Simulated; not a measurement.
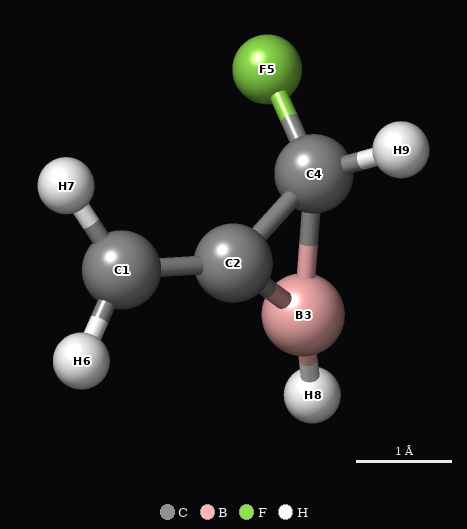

Figure 1. The input geometry (ball-and-stick view, seen at a tilt; atoms are numbered from 1 in the order of the input). Bond lengths as drawn: B–C 1.50 to 1.55 Å, B–H 1.18 Å, C–C 1.33 to 1.47 Å, C–F 1.37 Å and C–H 1.09 Å.

C3H4BF: molecular dynamics (part 1 of 2)

System: C3H4BF, SMILES C=C1BC1F.
Method: RKS BLYP/def2-SVP.

The geometry comes from this level: PBE0-D4/def2-TZVP. Figures and captions count atoms from 1; the log counts them from 0 in places.

Input file
```yaml
crystal:
  periodic: [false, false, false]
  atoms:
    - {symbol: C, position_ang: [0.391320, 0.930484, 1.178333]}
    - {symbol: C, position_ang: [0.308855, -0.049568, 0.283757]}
    - {symbol: B, position_ang: [-0.531930, -1.233683, -0.085161]}
    - {symbol: C, position_ang: [0.068882, -0.281745, -1.150454]}
    - {symbol: F, position_ang: [-0.613866, 0.599108, -1.954823]}
    - {symbol: H, position_ang: [0.376976, 0.717903, 2.242996]}
    - {symbol: H, position_ang: [0.462699, 1.974880, 0.883620]}
    - {symbol: H, position_ang: [-1.331744, -2.039604, 0.246515]}
    - {symbol: H, position_ang: [0.957408, -0.664077, -1.661982]}
basis:
  gaussian: {orbitals: def2-SVP}
hamiltonian: {xc: {name: BLYP}}
md: {timestep: 2 fs, n_steps: 30, ensemble: nve, temperature: 1000, initial_velocities: maxwell_boltzmann, seed: 504}
```

Run on 2 threads of AMD EPYC, 23 GiB of memory available, shared host.

Launch command:
```bash
dft run in.yaml --threads 2 --pin off --events-out ev --progress --plain --max-ram 4352MiB
```

What the program printed
```
Functional definition: BLYP
  name "BLYP"
  cite "Becke, Phys. Rev. A 38, 3098 (1988) doi:10.1103/PhysRevA.38.3098"
  cite "Lee, Yang & Parr, Phys. Rev. B 37, 785 (1988) doi:10.1103/PhysRevB.37.785"
  parameter beta = 0.0042
  parameter a = 0.04918
  parameter b = 0.132
  parameter c = 0.2533
  parameter d = 0.349
  exchange = b88_x(beta = beta)
  correlation = lyp_c(a = a, b = b, c = c, d = d)
1008 factors; their error is unknown
mean field evaluation 1: about -6551.3205 eV, gradient 5.3e1 eV
mean field evaluation 2: about -6536.6540 eV, gradient 8.8e1 eV
mean field evaluation 4: about -6558.8656 eV, gradient 9.9e0 eV
mean field evaluation 8: about -6559.1671 eV, gradient 9.1e-2 eV
mean field evaluation 16: about -6559.1099 eV, gradient 8.0e-5 eV
mean field -6559.10987468 eV, -241.0428419701 hartree, gradient 7.2e-6 eV, S^2 0.000000; 0 other end points of the search recorded, 0 dependent functions left out
the calculation of the forces begins
reference -6559.11016330 eV, -241.0428525768 hartree; 18, 18 occupied and 72, 72 virtual orbitals, 1008 factors
md step     0: t =     0.00 fs  T =  1000.0 K  F+E_penalty+E_count = -6559.10987468 eV  E_kin = 0.904820 eV  conserved = -6558.20505469 eV  (29 SCF iters)
these checks for a lower state are left out or cut short: starts, cluster_reference, orbital_swaps, neighbouring_geometries, increment
1008 factors; their error is unknown
mean field -6558.64990198 eV, -241.0259382853 hartree, gradient 2.3e-5 eV, S^2 0.000000; 0 other end points of the search recorded, 0 dependent functions left out
the calculation of the forces begins
reference -6558.65019029 eV, -241.0259488805 hartree; 18, 18 occupied and 72, 72 virtual orbitals, 1008 factors
md step     1: t =     2.00 fs  T =   688.6 K  F+E_penalty+E_count = -6558.64990198 eV  E_kin = 0.623027 eV  conserved = -6558.02687512 eV  (30 SCF iters)
[... from here on the SCF iterations and repeated set-up lines of each step are left out, up to the last step ...]
md step     2: t =     4.00 fs  T =   727.5 K  F+E_penalty+E_count = -6558.81351059 eV  E_kin = 0.658225 eV  conserved = -6558.15528518 eV  (30 SCF iters)
md step     3: t =     6.00 fs  T =   417.2 K  F+E_penalty+E_count = -6558.46035809 eV  E_kin = 0.377535 eV  conserved = -6558.08282323 eV  (32 SCF iters)
md step     4: t =     8.00 fs  T =   396.3 K  F+E_penalty+E_count = -6558.43666764 eV  E_kin = 0.358615 eV  conserved = -6558.07805286 eV  (33 SCF iters)
md step     5: t =    10.00 fs  T =   715.5 K  F+E_penalty+E_count = -6558.80558897 eV  E_kin = 0.647400 eV  conserved = -6558.15818885 eV  (33 SCF iters)
md step     6: t =    12.00 fs  T =   507.6 K  F+E_penalty+E_count = -6558.51684272 eV  E_kin = 0.459321 eV  conserved = -6558.05752150 eV  (32 SCF iters)
md step     7: t =    14.00 fs  T =   569.0 K  F+E_penalty+E_count = -6558.69754037 eV  E_kin = 0.514864 eV  conserved = -6558.18267672 eV  (32 SCF iters)
md step     8: t =    16.00 fs  T =   502.2 K  F+E_penalty+E_count = -6558.58518861 eV  E_kin = 0.454430 eV  conserved = -6558.13075872 eV  (32 SCF iters)
md step     9: t =    18.00 fs  T =   491.8 K  F+E_penalty+E_count = -6558.56624987 eV  E_kin = 0.445034 eV  conserved = -6558.12121600 eV  (32 SCF iters)
md step    10: t =    20.00 fs  T =   689.3 K  F+E_penalty+E_count = -6558.79672466 eV  E_kin = 0.623682 eV  conserved = -6558.17304275 eV  (32 SCF iters)
md step    11: t =    22.00 fs  T =   489.9 K  F+E_penalty+E_count = -6558.56227430 eV  E_kin = 0.443306 eV  conserved = -6558.11896830 eV  (32 SCF iters)
md step    12: t =    24.00 fs  T =   483.9 K  F+E_penalty+E_count = -6558.64654031 eV  E_kin = 0.437837 eV  conserved = -6558.20870306 eV  (33 SCF iters)
md step    13: t =    26.00 fs  T =   351.7 K  F+E_penalty+E_count = -6558.46834236 eV  E_kin = 0.318206 eV  conserved = -6558.15013642 eV  (32 SCF iters)
md step    14: t =    28.00 fs  T =   272.3 K  F+E_penalty+E_count = -6558.38653726 eV  E_kin = 0.246380 eV  conserved = -6558.14015682 eV  (33 SCF iters)
md step    15: t =    30.00 fs  T =   529.8 K  F+E_penalty+E_count = -6558.65938211 eV  E_kin = 0.479399 eV  conserved = -6558.17998293 eV  (32 SCF iters)
md step    16: t =    32.00 fs  T =   501.0 K  F+E_penalty+E_count = -6558.64215656 eV  E_kin = 0.453304 eV  conserved = -6558.18885291 eV  (32 SCF iters)
md step    17: t =    34.00 fs  T =   458.3 K  F+E_penalty+E_count = -6558.56237267 eV  E_kin = 0.414708 eV  conserved = -6558.14766430 eV  (32 SCF iters)
md step    18: t =    36.00 fs  T =   586.4 K  F+E_penalty+E_count = -6558.70633457 eV  E_kin = 0.530622 eV  conserved = -6558.17571288 eV  (32 SCF iters)
md step    19: t =    38.00 fs  T =   429.1 K  F+E_penalty+E_count = -6558.51665876 eV  E_kin = 0.388265 eV  conserved = -6558.12839383 eV  (31 SCF iters)
md step    20: t =    40.00 fs  T =   544.7 K  F+E_penalty+E_count = -6558.64700133 eV  E_kin = 0.492841 eV  conserved = -6558.15416016 eV  (31 SCF iters)
md step    21: t =    42.00 fs  T =   573.5 K  F+E_penalty+E_count = -6558.72218083 eV  E_kin = 0.518911 eV  conserved = -6558.20327029 eV  (32 SCF iters)
md step    22: t =    44.00 fs  T =   331.0 K  F+E_penalty+E_count = -6558.37675010 eV  E_kin = 0.299471 eV  conserved = -6558.07727942 eV  (33 SCF iters)
md step    23: t =    46.00 fs  T =   508.5 K  F+E_penalty+E_count = -6558.61062035 eV  E_kin = 0.460130 eV  conserved = -6558.15049071 eV  (31 SCF iters)
md step    24: t =    48.00 fs  T =   536.5 K  F+E_penalty+E_count = -6558.62286465 eV  E_kin = 0.485447 eV  conserved = -6558.13741728 eV  (31 SCF iters)
md step    25: t =    50.00 fs  T =   555.5 K  F+E_penalty+E_count = -6558.62374585 eV  E_kin = 0.502584 eV  conserved = -6558.12116194 eV  (30 SCF iters)
md step    26: t =    52.00 fs  T =   635.5 K  F+E_penalty+E_count = -6558.74570337 eV  E_kin = 0.575013 eV  conserved = -6558.17069049 eV  (31 SCF iters)
md step    27: t =    54.00 fs  T =   452.1 K  F+E_penalty+E_count = -6558.48113154 eV  E_kin = 0.409107 eV  conserved = -6558.07202407 eV  (31 SCF iters)
md step    28: t =    56.00 fs  T =   536.6 K  F+E_penalty+E_count = -6558.65505961 eV  E_kin = 0.485487 eV  conserved = -6558.16957258 eV  (32 SCF iters)
md step    29: t =    58.00 fs  T =   527.8 K  F+E_penalty+E_count = -6558.60975304 eV  E_kin = 0.477593 eV  conserved = -6558.13216016 eV  (32 SCF iters)
these checks for a lower state are left out or cut short: starts, cluster_reference, orbital_swaps, neighbouring_geometries, increment
1008 factors; their error is unknown
mean field -6558.67166121 eV, -241.0267379223 hartree, gradient 1.6e-5 eV, S^2 0.000000; 0 other end points of the search recorded, 0 dependent functions left out
the calculation of the forces begins
reference -6558.67195298 eV, -241.0267486443 hartree; 18, 18 occupied and 72, 72 virtual orbitals, 1008 factors
1008 factors; their error is unknown
mean field evaluation 256: about -6557.8555 eV, gradient 1.9e1 eV
mean field -6558.67166121 eV, -241.0267379223 hartree, gradient 2.7e-5 eV, S^2 0.000000; 1 other end points of the search recorded, 0 dependent functions left out
the calculation of the forces begins
reference -6558.67195298 eV, -241.0267486443 hartree; 18, 18 occupied and 72, 72 virtual orbitals, 1008 factors
md step    30: t =    60.00 fs  T =   587.5 K  F+E_penalty+E_count = -6558.67166121 eV  E_kin = 0.531539 eV  conserved = -6558.14012254 eV  (30 SCF iters)
```

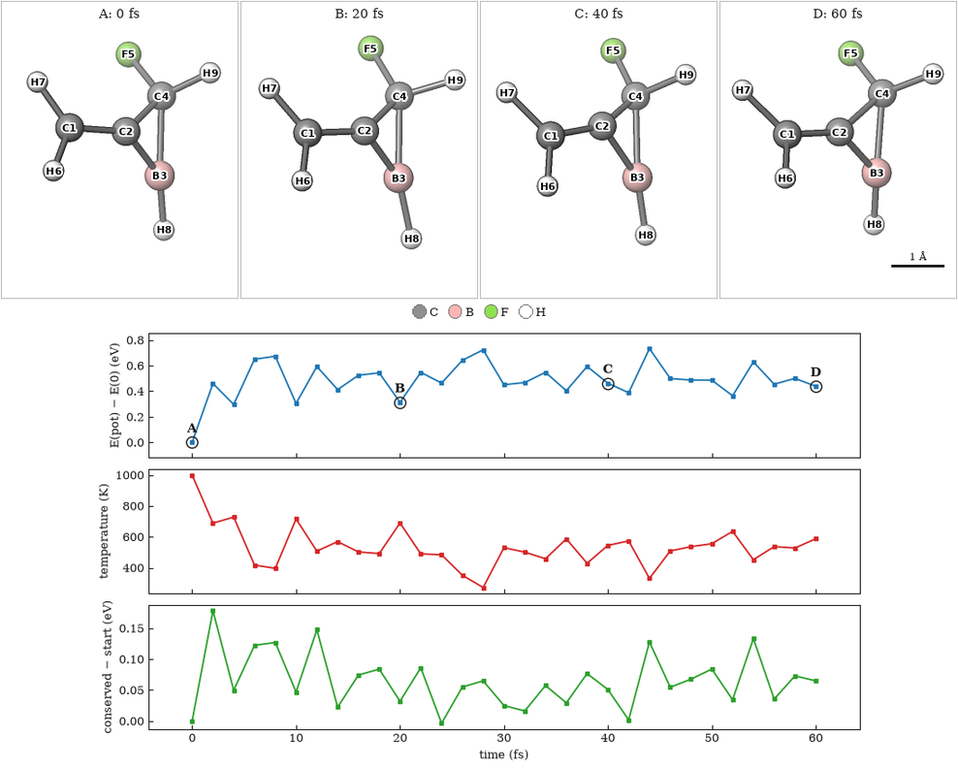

Figure 2. Frames of the molecular dynamics (ball-and-stick, seen at a tilt) above the curves, on which the letters mark them. The trajectory kept here has 31 frames over 60 fs. The temperature starts at 1000 K, ranges from 272 to 1000 K and averages 518 K over the second half. The potential energy ends 0.438 eV above its first value. The conserved quantity stays within 0.18 eV. After an unweighted best fit of the last frame on the first, the root-mean-square displacement is 0.20 Å, and H7 has moved furthest (0.35 Å).

```
Total energy: -6558.67195298 eV, -241.0267486443 hartree
Atom 0 at     0.448804     0.891519     1.367393 Å, force     0.653132     2.278893     0.037364 eV/Å
Atom 1 at     0.264862     0.028826     0.335892 Å, force     0.543751     0.065293    -0.326392 eV/Å
Atom 2 at    -0.519680    -1.170569    -0.106725 Å, force    -0.721476    -0.327486    -0.368167 eV/Å
Atom 3 at     0.096834    -0.280768    -1.215928 Å, force    -0.400052     0.225189     1.015804 eV/Å
Atom 4 at    -0.663168     0.535930    -2.080737 Å, force     0.754223    -0.587179     0.228991 eV/Å
Atom 5 at     0.669243     0.488264     2.401653 Å, force    -0.471373     0.269901    -0.683127 eV/Å
Atom 6 at     0.524896     2.128372     1.305773 Å, force    -0.185610    -2.936136    -0.121051 eV/Å
Atom 7 at    -1.478906    -1.867785     0.152683 Å, force     0.299279     0.082583     0.103257 eV/Å
Atom 8 at     1.054141    -0.727299    -1.638366 Å, force    -0.471876     0.928941     0.113321 eV/Å
Dipole moment:     0.264412    -0.004279     0.351829 e Å
```

Trajectory as extended XYZ (Å, eV, eV/Å), 31 frames, from step=0 to step=30
```
9
Properties=species:S:1:pos:R:3:forces:R:3 step=0 time_fs=0.0 energy=-6559.10988 temperature=1000.0
C     0.3913    0.9305    1.1783    0.0913   0.4940   0.4807
C     0.3089   -0.0496    0.2838    0.2292  -0.5516  -0.2307
B    -0.5319   -1.2337   -0.0852   -0.0874  -0.3335  -0.0017
C     0.0689   -0.2817   -1.1505   -0.1308  -0.0334  -0.1018
F    -0.6139    0.5991   -1.9548   -0.3678   0.4632  -0.4631
H     0.3770    0.7179    2.2430    0.0046  -0.0777   0.6157
H     0.4627    1.9749    0.8836    0.0211   0.6005  -0.1349
H    -1.3317   -2.0396    0.2465   -0.2908  -0.2879   0.1234
H     0.9574   -0.6641   -1.6620    0.5307  -0.2736  -0.2876
9
Properties=species:S:1:pos:R:3:forces:R:3 step=1 time_fs=2.0 energy=-6558.64990 temperature=688.6
C     0.4001    0.9400    1.1940   -0.4571  -6.0723   1.3494
C     0.3152   -0.0605    0.2509    0.4229   1.6605   2.8881
B    -0.5365   -1.2411   -0.0541    1.0118   0.7985  -0.9608
C     0.0595   -0.2742   -1.1391   -0.5525  -0.1299  -0.9074
F    -0.6144    0.6014   -1.9746   -0.1945   0.3262  -0.1535
H     0.3502    0.7290    2.2926    0.1181  -0.1501  -0.5479
H     0.4357    1.8925    0.9585    0.2329   5.5440  -1.5549
H    -1.2978   -2.0411    0.1793   -1.2865  -1.3802   0.6091
H     0.9685   -0.6273   -1.6112    0.7048  -0.5965  -0.7222
9
Properties=species:S:1:pos:R:3:forces:R:3 step=2 time_fs=4.0 energy=-6558.81351 temperature=727.5
C     0.4074    0.9301    1.2140   -0.4664  -0.7210  -0.6268
C     0.3229   -0.0661    0.2274    0.5060   2.7803   4.8956
B    -0.5375   -1.2457   -0.0264    0.3776   0.1264  -1.1904
C     0.0484   -0.2671   -1.1307    0.1865  -0.5859  -2.2813
F    -0.6154    0.6043   -1.9946   -0.0154   0.1478   0.1821
H     0.3278    0.7343    2.3213    0.2163  -0.2551  -0.8088
H     0.4177    2.0224    0.9739    0.0417  -0.4406  -0.1656
H    -1.3131   -2.0954    0.1354   -0.5649  -0.6520   0.4879
H     1.0067   -0.6133   -1.5881   -0.2814  -0.3998  -0.4927
9
Properties=species:S:1:pos:R:3:forces:R:3 step=3 time_fs=6.0 energy=-6558.46036 temperature=417.2
C     0.4132    0.9178    1.2321   -0.5494   1.7461  -1.9623
C     0.3323   -0.0628    0.2195    0.3260   2.9112   5.3478
B    -0.5372   -1.2498   -0.0030   -0.5881  -0.9225  -1.3193
C     0.0379   -0.2618   -1.1297    0.8377  -0.8693  -2.7304
F    -0.6164    0.6075   -2.0143    0.1159  -0.0269   0.4608
H     0.3138    0.7299    2.3190    0.2311  -0.3793  -0.2595
H     0.4012    2.1354    0.9830    0.0879  -2.9442   0.3518
H    -1.3500   -2.1747    0.1102    0.6101   0.6793   0.3603
H     1.0340   -0.6147   -1.5838   -1.0712  -0.1944  -0.2491
9
Properties=species:S:1:pos:R:3:forces:R:3 step=4 time_fs=8.0 energy=-6558.43667 temperature=396.3
C     0.4172    0.9111    1.2438   -0.5792   2.2366  -2.3561
C     0.3426   -0.0501    0.2289   -0.2173   2.0016   4.1453
B    -0.5389   -1.2573    0.0157   -0.5890  -0.8500  -1.5231
C     0.0301   -0.2594   -1.1374    0.8501  -0.8120  -1.7988
F    -0.6172    0.6106   -2.0331    0.1689  -0.1507   0.6288
H     0.3087    0.7109    2.3068    0.2057  -0.4790   0.4237
H     0.3881    2.1357    1.0055    0.1686  -2.9925   0.3485
H    -1.3635   -2.2280    0.0988    1.0370   1.2375   0.3773
H     1.0203   -0.6235   -1.5891   -1.0447  -0.1914  -0.2455
9
Properties=species:S:1:pos:R:3:forces:R:3 step=5 time_fs=10.0 energy=-6558.80559 temperature=715.5
C     0.4194    0.9116    1.2479   -0.5822   0.6847  -0.8623
C     0.3523   -0.0310    0.2515   -0.9027   0.2777   1.8269
B    -0.5428   -1.2677    0.0290    0.2274   0.2286  -1.6877
C     0.0250   -0.2595   -1.1508    0.1545  -0.4045  -0.0667
F    -0.6176    0.6135   -2.0505    0.1579  -0.2298   0.6991
H     0.3114    0.6736    2.3108    0.2426  -0.3735   0.2144
H     0.3815    2.0214    1.0414    0.1959  -0.7063  -0.0846
H    -1.3374   -2.2339    0.1019    0.7280   0.9428   0.4409
H     0.9667   -0.6396   -1.6037   -0.2214  -0.4197  -0.4799
9
Properties=species:S:1:pos:R:3:forces:R:3 step=6 time_fs=12.0 energy=-6558.51684 temperature=507.6
C     0.4197    0.9143    1.2493   -0.3703  -4.8496   2.0385
C     0.3591   -0.0110    0.2801   -1.4121  -1.7115  -0.8102
B    -0.5458   -1.2774    0.0362    1.5341   1.9761  -1.7938
C     0.0204   -0.2610   -1.1645   -0.6034   0.0871   1.4646
F    -0.6177    0.6159   -2.0666    0.1247  -0.3046   0.7433
H     0.3234    0.6220    2.3230    0.2726  -0.0278  -0.4083
H     0.3824    1.8800    1.0740    0.0396   5.6309  -1.1412
H    -1.2834   -2.2037    0.1218   -0.2046  -0.1596   0.5406
H     0.9045   -0.6718   -1.6368    0.6195  -0.6409  -0.6334
9
Properties=species:S:1:pos:R:3:forces:R:3 step=7 time_fs=14.0 energy=-6558.69754 temperature=569.0
C     0.4189    0.9015    1.2572   -0.3344   0.5460   2.3734
C     0.3614    0.0035    0.3060   -1.5959  -3.4623  -3.2690
B    -0.5434   -1.2799    0.0371    2.3819   3.2542  -1.8413
C     0.0139   -0.2621   -1.1735   -0.2126  -0.0253   1.7698
F    -0.6176    0.6176   -2.0811    0.0984  -0.3899   0.8311
H     0.3458    0.5693    2.3195    0.1924   0.2584  -0.2837
H     0.3848    1.9543    1.0629    0.1969   1.2157  -0.1498
H    -1.2372   -2.1796    0.1624   -0.9746  -1.1419   0.6467
H     0.8661   -0.7285   -1.6940    0.2478  -0.2549  -0.0772
9
Properties=species:S:1:pos:R:3:forces:R:3 step=8 time_fs=16.0 energy=-6558.58519 temperature=502.2
C     0.4169    0.8903    1.2727   -0.1783   4.3159   1.4114
C     0.3585    0.0069    0.3215   -1.3888  -3.7693  -4.3009
B    -0.5324   -1.2709    0.0314    1.5094   2.3265  -1.5064
C     0.0067   -0.2634   -1.1768    0.4479  -0.3866   1.2355
F    -0.6172    0.6186   -2.0940    0.1029  -0.4857   0.9618
H     0.3756    0.5265    2.3052    0.0787   0.3430   0.3991
H     0.3947    2.0751    1.0461    0.2192  -2.3372   0.6496
H    -1.2283   -2.1992    0.2278   -0.3722  -0.3870   0.4550
H     0.8371   -0.7950   -1.7543   -0.4189   0.3806   0.6949
9
Properties=species:S:1:pos:R:3:forces:R:3 step=9 time_fs=18.0 energy=-6558.56625 temperature=491.8
C     0.4144    0.8931    1.2928   -0.0279   3.7687  -0.0509
C     0.3511   -0.0019    0.3231   -0.8416  -2.3541  -3.4074
B    -0.5161   -1.2536    0.0202   -0.0099   0.4465  -0.7494
C     0.0009   -0.2659   -1.1762    0.5157  -0.3392   0.6720
F    -0.6167    0.6186   -2.1049    0.1204  -0.5689   1.0803
H     0.4084    0.4969    2.3062    0.0007   0.3843   0.6826
H     0.4130    2.1064    1.0541    0.1221  -2.8420   0.8272
H    -1.2337   -2.2337    0.3106    0.5713   0.8593  -0.0358
H     0.7922   -0.8469   -1.7879   -0.4507   0.6454   0.9813
```

Run time: the run behind this (9 atoms in its input) took 16 s (wall time) on 2 threads of AMD EPYC 9B45. The machine was shared with other jobs. The program was a development build.
